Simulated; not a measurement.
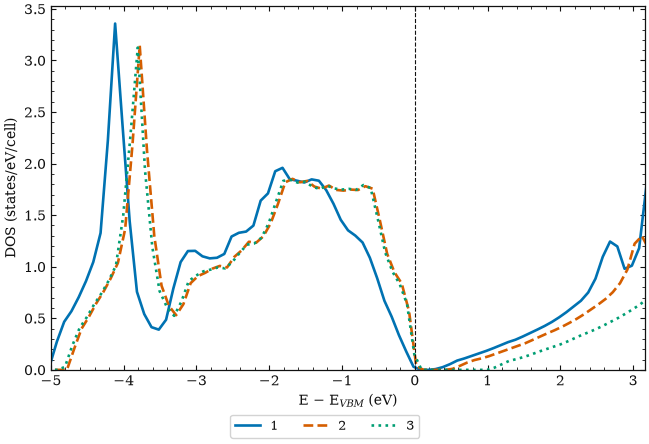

Total densities of states of MgTe, space group Fm-3m, 2 atoms in the cell, by three methods on the same cell. Each is counted from its own valence-band top.

Question: Which curve is which? The methods: r2SCAN, PBE, PBE+SOC.

Answer: 1 is PBE+SOC; 2 is PBE; 3 is r2SCAN. PBE+SOC gives a gap of 0.17 eV, PBE gives a gap of 0.44 eV and r2SCAN gives a gap of 0.99 eV.

Settings. PBE+SOC: DFT PBE, spin-orbit coupling, plane waves, PAW, 10×10×10 k mesh, 420 eV cutoff. PBE: DFT PBE, scalar-relativistic, plane waves, PAW, no spin polarisation, 10×10×10 k mesh, 420 eV cutoff, Gaussian smearing of 0.02 eV. r2SCAN: DFT r2SCAN, scalar-relativistic, plane waves, PAW, no spin polarisation, 10×10×10 k mesh, 500 eV cutoff, Gaussian smearing of 0.02 eV.

Run times: 3 timed runs behind this (inputs of 2 atoms) took 13 to 16 s of wall time each, on one thread of Intel Xeon 6975P-C (Granite Rapids). The hosts were shared, and the program was a development build.
